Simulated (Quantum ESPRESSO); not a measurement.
# Neighbours in CuIr₂S₄, shell by shell

Cuproiridsite (CuIr₂S₄), cubic, space group Fd3̄m (No. 227), with a = 9.919 Å. The picture shows the structure after relaxing cell and atoms with PBE in Quantum ESPRESSO.

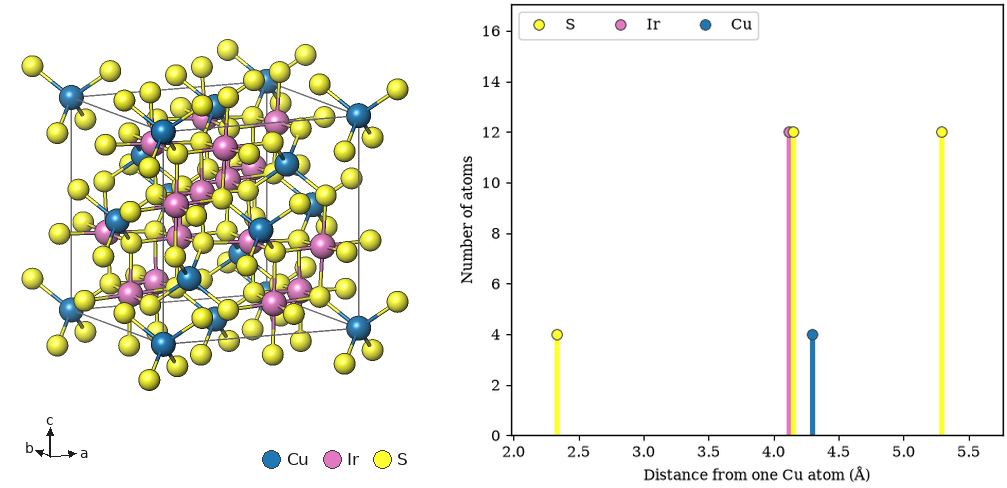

Counting outward from one Cu, the atoms come in shells: 4 S at 2.33 Å, 12 Ir at 4.11 Å, 12 S at 4.15 Å and 4 Cu at 4.30 Å. A pair distribution function has its peaks at these distances, each broadened by the atoms' motion. The nearest other Cu atoms lie 4.30 Å away, 1.84 times as far as the first shell.

| distance (Å) | element | atoms |
| --- | --- | --- |
| 2.328 | S | 4 |
| 4.112 | Ir | 12 |
| 4.148 | S | 12 |
| 4.295 | Cu | 4 |
| 5.287 | S | 12 |

Measured cost: 48 min on 4 MPI ranks of Arm Neoverse V1, shared host (Quantum ESPRESSO's pw.x, cell relaxation, PBE, CuIr2S4, 14 atoms, k-mesh 6×6×6, cutoff 612.3 eV).

[This study's Quantum ESPRESSO runs used version 7.5.]
